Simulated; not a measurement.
# Energy loss in LiH

LiH, cubic, space group Fm3̄m (No. 225), with a = 4.074 Å. The run used PBE, from independent transitions between the bands, on a mesh of 14 × 14 × 14 k-points, with Gaussian lines of 0.83 eV full width, widened afterwards by a Gaussian of 0.60 eV.

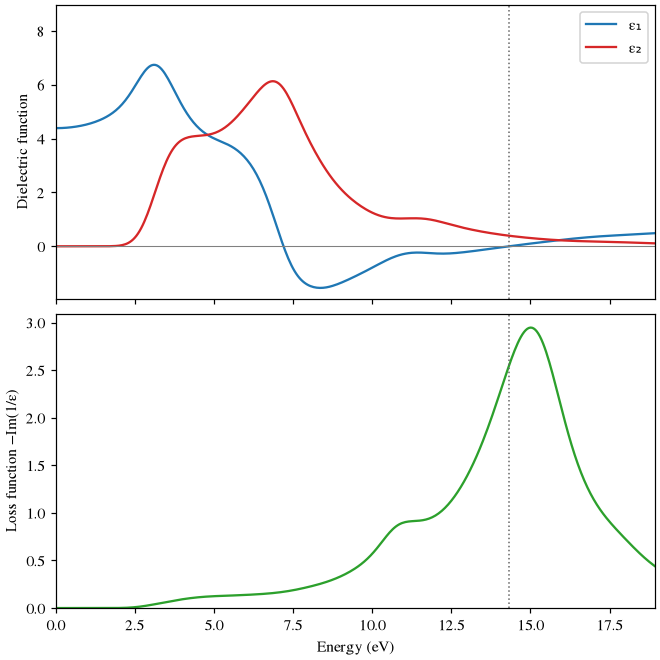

Of all losses up to 19 eV, where the spectrum ends, a fast electron suffers those of about 15.0 eV most readily: there the loss function peaks. Close by, at 14.3 eV (dotted), ε₁ rises through zero while ε₂ has fallen to 0.39: the mark of a plasmon. As many free electrons as the outer s and p shells hold (2 in a cell of 16.9 Å³) would oscillate at 12.8 eV, 2.2 eV below the peak.

All this is for vanishing momentum transfer. Local fields are left out. PBE's too small a gap and the missing excitons shift and reshape the losses of so wide-gap a crystal, those near the onset most.

Unless a measurement is named, the values are calculated.

Cost of the run (SCF and optical response, PBE, LiH, 2 atoms, k-mesh 4×4×4, cutoff 420 eV, dense mesh 14×14×14): 1.2 s of wall time on 4 threads of Arm Neoverse V2, shared host.
